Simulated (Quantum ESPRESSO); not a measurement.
# Run report: Fe, single-point calculation

The run: single-point calculation of Fe (Fmmm, 1 atom in the cell). Method and program: Kohn-Sham DFT of a periodic cell, r2SCAN, PseudoDojo 0.5 SR PBE standard, spin-polarised (Quantum ESPRESSO 7.5).

The structure derives from a Materials Project entry.

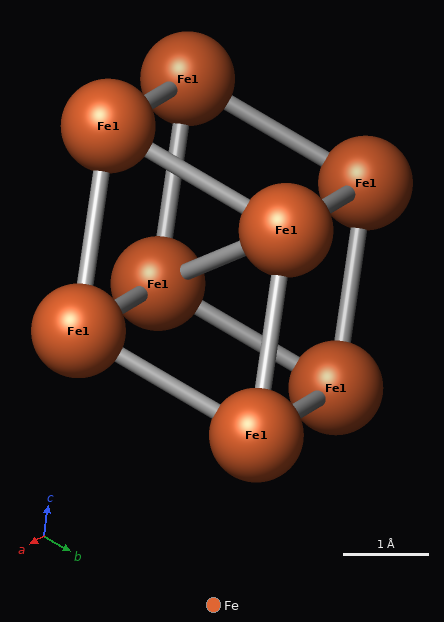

**Figure 1.** The structure (ball-and-stick view of the reduced cell, seen slightly off an axis; atoms are numbered from 1 in the order of the input). An atom can appear more than once, as a periodic image.

### Input file
```
&CONTROL
  calculation = 'scf'
  prefix = 'pwscf'
  outdir = './tmp'
  pseudo_dir = './pseudo'
  tprnfor = .true.
  disk_io = 'nowf'
/
&SYSTEM
  ibrav = 0
  nat = 1
  ntyp = 1
  ecutwfc = 63
  nbnd = 17
  input_dft = 'r2scan'
  occupations = 'smearing'
  smearing = 'gaussian'
  degauss = 0.00367493
  nspin = 2
  starting_magnetization(1) = 0.1875
  nosym = .true.
/
&ELECTRONS
  conv_thr = 1d-08
  electron_maxstep = 120
  mixing_beta = 0.3
/
ATOMIC_SPECIES
Fe    55.8450 Fe.upf
CELL_PARAMETERS angstrom
   0.0000000000    1.9417396906    1.9651051623
   1.4984397099    0.0000000000    1.9651051623
   1.4984397099    1.9417396906    0.0000000000
ATOMIC_POSITIONS crystal
Fe     0.0000000000    0.0000000000    0.0000000000
K_POINTS automatic
7 7 7 0 0 0
```

Launch command:
```bash
OMP_NUM_THREADS=1 pw.x -in pw.in > pw.out
```

### Output
```
This program is part of the open-source Quantum ESPRESSO suite
     for quantum simulation of materials; please cite
         "P. Giannozzi et al., J. Phys.:Condens. Matter 21 395502 (2009);
         "P. Giannozzi et al., J. Phys.:Condens. Matter 29 465901 (2017);
         "P. Giannozzi et al., J. Chem. Phys. 152 154105 (2020);
          URL
     in publications or presentations arising from this work. More details at

     IMPORTANT: XC functional enforced from input :
     Exchange-correlation= R2SCAN
                           (   0   0   0   0   0 497 498)
     Any further DFT definition will be discarded
     Please, verify this is what you really want

     Message from routine setup :
     BEWARE: nonlinear core correction is not consistent with meta-GGA

     G-vector sticks info
     --------------------
     sticks:   dense  smooth     PW     G-vecs:    dense   smooth      PW
     Sum         401     401    137                 5207     5207    1073

     Using Slab Decomposition

     bravais-lattice index     =            0
     lattice parameter (alat)  =       5.2206  a.u.
     unit-cell volume          =      77.1690 (a.u.)^3
     number of atoms/cell      =            1
     number of atomic types    =            1
     number of electrons       =        16.00
     number of Kohn-Sham states=           17
     kinetic-energy cutoff     =      63.0000  Ry
     charge density cutoff     =     252.0000  Ry
     scf convergence threshold =      1.0E-08
     mixing beta               =       0.3000
     number of iterations used =            8  plain     mixing
     Exchange-correlation= R2SCAN
                           (   0   0   0   0   0 497 498)

     celldm(1)=   5.220569  celldm(2)=   0.000000  celldm(3)=   0.000000
     celldm(4)=   0.000000  celldm(5)=   0.000000  celldm(6)=   0.000000

     crystal axes: (cart. coord. in units of alat)
               a(1) = (   0.000000   0.702865   0.711323 )
               a(2) = (   0.542401   0.000000   0.711323 )
               a(3) = (   0.542401   0.702865   0.000000 )

     reciprocal axes: (cart. coord. in units 2 pi/alat)
               b(1) = ( -0.921828  0.711374  0.702916 )
               b(2) = (  0.921828 -0.711374  0.702916 )
               b(3) = (  0.921828  0.711374 -0.702916 )

     PseudoPot. # 1 for Fe read from file:
     Fe.upf
     Pseudo is Norm-conserving + core correction, Zval = 16.0
     Generated using ONCVPSP code by D. R. Hamann
     Using radial grid of 1426 points,  6 beta functions with:
                l(1) =   0
                l(2) =   0
                l(3) =   1
                l(4) =   1
                l(5) =   2
                l(6) =   2

     atomic species   valence    mass     pseudopotential
     Fe               16.00    55.84500     Fe( 1.00)

     Starting magnetic structure
     atomic species   magnetization
     Fe              0.188

     No symmetry found

   Cartesian axes

     site n.     atom                  positions (alat units)
         1        Fe     tau(   1) = (   0.0000000   0.0000000   0.0000000  )

     number of k points=   172  Gaussian smearing, width (Ry)=  0.0037

     Number of k-points >= 100: set verbosity='high' to print them.

     Dense  grid:     5207 G-vectors     FFT dimensions: (  27,  24,  24)

     WARNING: libxc functional with ID  497 depends
      on external parameters: check the user_guide of
      QE if you need to modify them or to check their
      default values.

     WARNING: libxc functional with ID  498 depends
      on external parameters: check the user_guide of
      QE if you need to modify them or to check their
      default values.
     Generating pointlists ...
     new r_m :   0.3662 (alat units)  1.9119 (a.u.) for type    1

     Initial potential from superposition of free atoms

     starting charge      15.9996, renormalised to      16.0000
     Starting wfcs are   10 randomized atomic wfcs +    7 random wfcs

     Self-consistent Calculation

     iteration #  1     ecut=    63.00 Ry     beta= 0.30
     Davidson diagonalization with overlap
     ethr =  1.00E-02,  avg # of iterations =  5.6

     total energy              =    -241.31632743 Ry
     estimated scf accuracy    <      35.30760152 Ry

     total magnetization       =     2.54 Bohr mag/cell
     absolute magnetization    =     2.59 Bohr mag/cell

     iteration #  2     ecut=    63.00 Ry     beta= 0.30
     Davidson diagonalization with overlap
     ethr =  1.00E-02,  avg # of iterations =  1.0

     total energy              =    -241.34607195 Ry
     estimated scf accuracy    <      15.71904525 Ry

     total magnetization       =     2.61 Bohr mag/cell
     absolute magnetization    =     2.68 Bohr mag/cell

     iteration #  3     ecut=    63.00 Ry     beta= 0.30
     Davidson diagonalization with overlap
     ethr =  1.00E-02,  avg # of iterations =  1.0

     total energy              =    -241.36230668 Ry
     estimated scf accuracy    <       0.65861619 Ry

     total magnetization       =     2.65 Bohr mag/cell
     absolute magnetization    =     2.85 Bohr mag/cell

     iteration #  4     ecut=    63.00 Ry     beta= 0.30
     Davidson diagonalization with overlap
     ethr =  4.12E-03,  avg # of iterations =  1.0

     total energy              =    -241.36541561 Ry
     estimated scf accuracy    <       0.02190141 Ry

     total magnetization       =     2.62 Bohr mag/cell
     absolute magnetization    =     2.89 Bohr mag/cell

     iteration #  5     ecut=    63.00 Ry     beta= 0.30
     Davidson diagonalization with overlap
     ethr =  1.37E-04,  avg # of iterations =  1.1

     total energy              =    -241.36605026 Ry
     estimated scf accuracy    <       0.01003548 Ry

     total magnetization       =     2.64 Bohr mag/cell
     absolute magnetization    =     2.95 Bohr mag/cell

     iteration #  6     ecut=    63.00 Ry     beta= 0.30
     Davidson diagonalization with overlap
     ethr =  6.27E-05,  avg # of iterations =  1.1

     total energy              =    -241.36627775 Ry
     estimated scf accuracy    <       0.00376831 Ry

     total magnetization       =     2.67 Bohr mag/cell
     absolute magnetization    =     3.00 Bohr mag/cell

     iteration #  7     ecut=    63.00 Ry     beta= 0.30
     Davidson diagonalization with overlap
     ethr =  2.36E-05,  avg # of iterations =  1.1

     total energy              =    -241.36647942 Ry
     estimated scf accuracy    <       0.00163017 Ry

     total magnetization       =     2.73 Bohr mag/cell
     absolute magnetization    =     3.06 Bohr mag/cell

     iteration #  8     ecut=    63.00 Ry     beta= 0.30
     Davidson diagonalization with overlap
     ethr =  1.02E-05,  avg # of iterations =  1.0

     total energy              =    -241.36660084 Ry
     estimated scf accuracy    <       0.00059766 Ry

     total magnetization       =     2.78 Bohr mag/cell
     absolute magnetization    =     3.10 Bohr mag/cell

     iteration #  9     ecut=    63.00 Ry     beta= 0.30
     Davidson diagonalization with overlap
     ethr =  3.74E-06,  avg # of iterations =  1.1

     total energy              =    -241.36655261 Ry
     estimated scf accuracy    <       0.00015898 Ry

     total magnetization       =     2.80 Bohr mag/cell
     absolute magnetization    =     3.12 Bohr mag/cell

     iteration # 10     ecut=    63.00 Ry     beta= 0.30
     Davidson diagonalization with overlap
     ethr =  9.94E-07,  avg # of iterations =  1.0

     total energy              =    -241.36641159 Ry
     estimated scf accuracy    <       0.00126532 Ry

     total magnetization       =     2.78 Bohr mag/cell
     absolute magnetization    =     3.09 Bohr mag/cell

     iteration # 11     ecut=    63.00 Ry     beta= 0.30
     Davidson diagonalization with overlap
     ethr =  9.94E-07,  avg # of iterations =  1.5

     total energy              =    -241.36665232 Ry
     estimated scf accuracy    <       0.00032343 Ry

     total magnetization       =     2.85 Bohr mag/cell
     absolute magnetization    =     3.14 Bohr mag/cell

     iteration # 12     ecut=    63.00 Ry     beta= 0.30
     Davidson diagonalization with overlap
     ethr =  9.94E-07,  avg # of iterations =  1.0

     total energy              =    -241.36667917 Ry
     estimated scf accuracy    <       0.00000918 Ry

     total magnetization       =     2.83 Bohr mag/cell
     absolute magnetization    =     3.13 Bohr mag/cell

     iteration # 13     ecut=    63.00 Ry     beta= 0.30
     Davidson diagonalization with overlap
     ethr =  5.74E-08,  avg # of iterations =  1.0

     total energy              =    -241.36667993 Ry
     estimated scf accuracy    <       0.00003253 Ry

     total magnetization       =     2.83 Bohr mag/cell
     absolute magnetization    =     3.12 Bohr mag/cell

     iteration # 14     ecut=    63.00 Ry     beta= 0.30
     Davidson diagonalization with overlap
     ethr =  5.74E-08,  avg # of iterations =  1.0

     total energy              =    -241.36668102 Ry
     estimated scf accuracy    <       0.00000127 Ry

     total magnetization       =     2.83 Bohr mag/cell
     absolute magnetization    =     3.13 Bohr mag/cell

     iteration # 15     ecut=    63.00 Ry     beta= 0.30
     Davidson diagonalization with overlap
     ethr =  7.92E-09,  avg # of iterations =  1.0

     total energy              =    -241.36668140 Ry
     estimated scf accuracy    <       0.00000086 Ry

     total magnetization       =     2.84 Bohr mag/cell
     absolute magnetization    =     3.13 Bohr mag/cell

     iteration # 16     ecut=    63.00 Ry     beta= 0.30
     Davidson diagonalization with overlap
     ethr =  5.36E-09,  avg # of iterations =  1.0

     total energy              =    -241.36668146 Ry
     estimated scf accuracy    <       0.00000009 Ry

     total magnetization       =     2.83 Bohr mag/cell
     absolute magnetization    =     3.13 Bohr mag/cell

     iteration # 17     ecut=    63.00 Ry     beta= 0.30
     Davidson diagonalization with overlap
     ethr =  5.67E-10,  avg # of iterations =  1.0

     total energy              =    -241.36668145 Ry
     estimated scf accuracy    <       0.00000015 Ry

     total magnetization       =     2.83 Bohr mag/cell
     absolute magnetization    =     3.13 Bohr mag/cell

     iteration # 18     ecut=    63.00 Ry     beta= 0.30
     Davidson diagonalization with overlap
     ethr =  5.67E-10,  avg # of iterations =  1.0

     total energy              =    -241.36668147 Ry
     estimated scf accuracy    <       0.00000001 Ry

     total magnetization       =     2.84 Bohr mag/cell
     absolute magnetization    =     3.13 Bohr mag/cell

     iteration # 19     ecut=    63.00 Ry     beta= 0.30
     Davidson diagonalization with overlap
     ethr =  6.91E-11,  avg # of iterations =  1.0

     Magnetic moment per site  (integrated on atomic sphere of radius R)
     atom   1 (R=0.366)  charge= 14.3452  magn=  2.9734

     End of self-consistent calculation

     Number of k-points >= 100: set verbosity='high' to print the bands.

     the Fermi energy is    18.7604 ev

!    total energy              =    -241.36668147 Ry
     estimated scf accuracy    <          8.4E-10 Ry
     smearing contrib. (-TS)   =      -0.00011557 Ry
     internal energy E=F+TS    =    -241.36656590 Ry

     The total energy is F=E-TS. E is the sum of the following terms:
     one-electron contribution =    -101.35181887 Ry
     hartree contribution      =      59.85012801 Ry
     xc contribution           =     -26.19603233 Ry
     ewald contribution        =    -173.66884272 Ry

     total magnetization       =     2.84 Bohr mag/cell
     absolute magnetization    =     3.13 Bohr mag/cell

     convergence has been achieved in  19 iterations

     Forces acting on atoms (cartesian axes, Ry/au):

     atom    1 type  1   force =     0.00000000    0.00000000    0.00000000

     Total force =     0.000000     Total SCF correction =     0.000000

=------------------------------------------------------------------------------=
   JOB DONE.
=------------------------------------------------------------------------------=
```

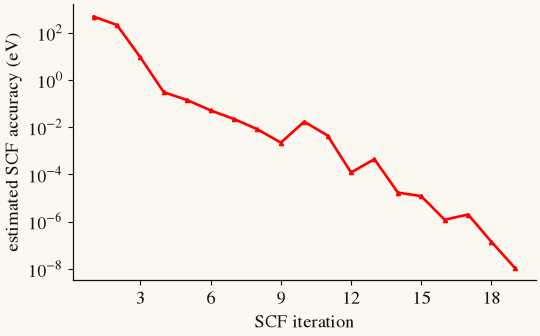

**Figure 2.** Convergence of the self-consistent field: estimated SCF accuracy against the iteration. The field takes 19 iterations in all.

### Summary

| quantity | value |
| --- | --- |
| outcome | converged |
| space group (tolerance 0.01 Å) | Fmmm (69) |
| electrons treated | 16 |
| free energy | −3283.9610 eV |
| Fermi energy | 18.760 eV |
| gap on the k-point mesh | none (metallic) |
| net moment of the cell | 2.84 μB |
| integrated absolute moment | 3.13 μB |
| largest force (length of the vector) | under 0.001 eV/Å |
| hardware | 1 thread of Arm Neoverse V2, 24 GiB of memory available, shared host |
| wall time | 5 min |
| peak memory | 0.1 GiB |

The settings depart from the standard set-up of this series, which can bear on the numbers. Further notes kept with the run: potentials made for another functional; known fault: meta-GGA on potentials with a model core. Points of doubt noted for this run: coarse mesh; meta gga on potentials with a model core; potentials made for another functional.
